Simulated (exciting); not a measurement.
TePb

The calculation's input:

```
import subprocess
import xml.etree.ElementTree as ET
from ase.io import read
from ase.units import Bohr

atoms = read("TePb.xyz")
rmt = {'Pb': 2.3, 'Te': 2.3}  # bohr
tasks = """
<groundstate do="fromscratch" ngridk="5 5 5" rgkmax="8" gmaxvr="14" lmaxapw="10" lmaxmat="10" lmaxvr="8" xctype="GGA_PBE_SOL" stype="Fermi Dirac" swidth="0.00099958" nempty="20" ValenceRelativity="iora*" epsengy="1e-05" epspot="1e-05" maxscl="60" outputlevel="normal">
  <spin spinorb="true"/>
</groundstate>
<properties>
  <chargedensityplot>
    <plot3d>
      <box grid="23 23 23">
        <origin coord="0 0 0"/>
        <point coord="1 0 0"/>
        <point coord="0 1 0"/>
        <point coord="0 0 1"/>
      </box>
    </plot3d>
  </chargedensityplot>
  <elfplot>
    <plot3d>
      <box grid="23 23 23">
        <origin coord="0 0 0"/>
        <point coord="1 0 0"/>
        <point coord="0 1 0"/>
        <point coord="0 0 1"/>
      </box>
    </plot3d>
  </elfplot>
  <exccplot>
    <plot3d>
      <box grid="23 23 23">
        <origin coord="0 0 0"/>
        <point coord="1 0 0"/>
        <point coord="0 1 0"/>
        <point coord="0 0 1"/>
      </box>
    </plot3d>
  </exccplot>
</properties>
"""

root = ET.Element("input")
ET.SubElement(root, "title").text = "TePb"
structure = ET.SubElement(root, "structure", speciespath="./", tshift="false")
crystal = ET.SubElement(structure, "crystal", scale="1.0")
for vector in atoms.cell / Bohr:
    ET.SubElement(crystal, "basevect").text = " ".join(f"{x:.12f}" for x in vector)
symbols = atoms.get_chemical_symbols()
for element in dict.fromkeys(symbols):
    species = ET.SubElement(structure, "species", speciesfile=element + ".xml", rmt=str(rmt[element]))
    for symbol, position in zip(symbols, atoms.get_scaled_positions(wrap=False)):
        if symbol == element:
            ET.SubElement(species, "atom", coord=" ".join(f"{x:.12f}" for x in position))
root.extend(ET.fromstring("<tasks>" + tasks + "</tasks>"))
ET.indent(root)
ET.ElementTree(root).write("input.xml")
subprocess.run(["exciting_smp"], check=True)
```

Command:

```sh
OMP_NUM_THREADS=1 python run_exciting.py
```

Below, planes, directions and counts refer to the conventional cell (a = 6.46 Å, b = 6.46 Å, c = 6.46 Å, α = 90.00°, β = 90.00°, γ = 90.00°).

Space group Fm-3m.

Theory: exciting sodium, Kohn-Sham DFT of a periodic cell, PBEsol, spin-orbit coupling, all-electron LAPW+lo, shipped species files.

The calculation treats all electrons.

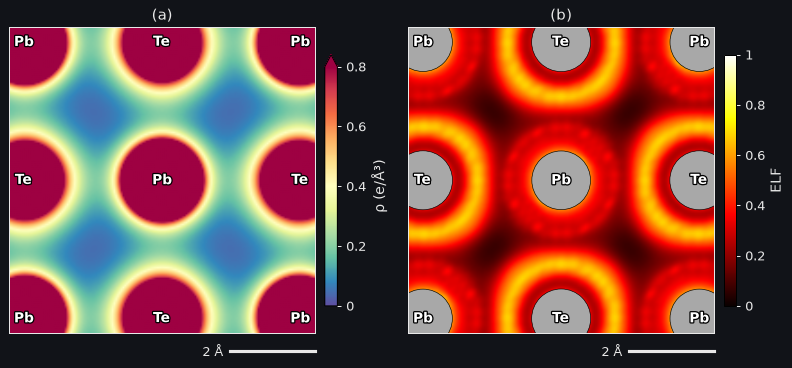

Figure 1. (a) electron density; (b) ELF on the (100) plane of the conventional cell. Grey discs cover the atomic cores in the ELF map.

Question: Describe what can be read from this map.

Answer: The plane passes through Pb and Te nuclei. Te–Pb (3.23 Å): ρ is about 0.2 e/Å³ halfway; the ELF peaks at about 0.70 in the valence shell of Te, 1.3 Å from its nucleus, and drops to about 0.25 between the two atoms. Between the atoms the lowest density in this plane is 0.05 e/Å³.

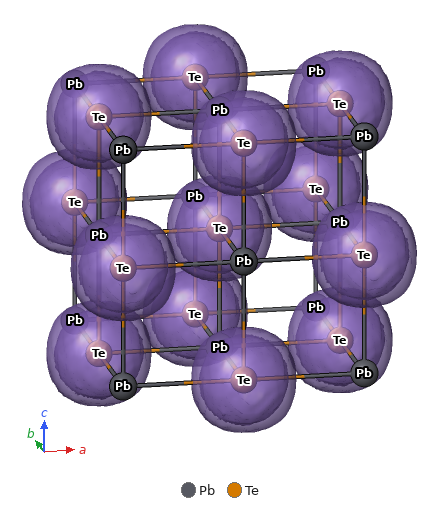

Figure 2. Isosurface of the electron localisation function at 0.6 (purple), seen slightly off an axis. Core shells and regions of very low density are left out. Sticks mark near contacts.

Question: Describe the localisation domains.

Answer: The ELF exceeds this value in four regions wrapped around Te (the valence shell of each), counted in one cell of 8 atoms. Regions shared between cells count once.

Question: Does the calculation make it a metal, or give it a gap?

Answer: It is gapped, with a Kohn–Sham gap of 0.53 eV on the k-point mesh (the band edges may lie off the mesh, which would make the gap smaller).

Time and hardware: the exciting run behind this (2 atoms in its input) took 2.7 min (wall time) on one thread of Arm Neoverse V1. The host was shared with other jobs, which can slow a run.
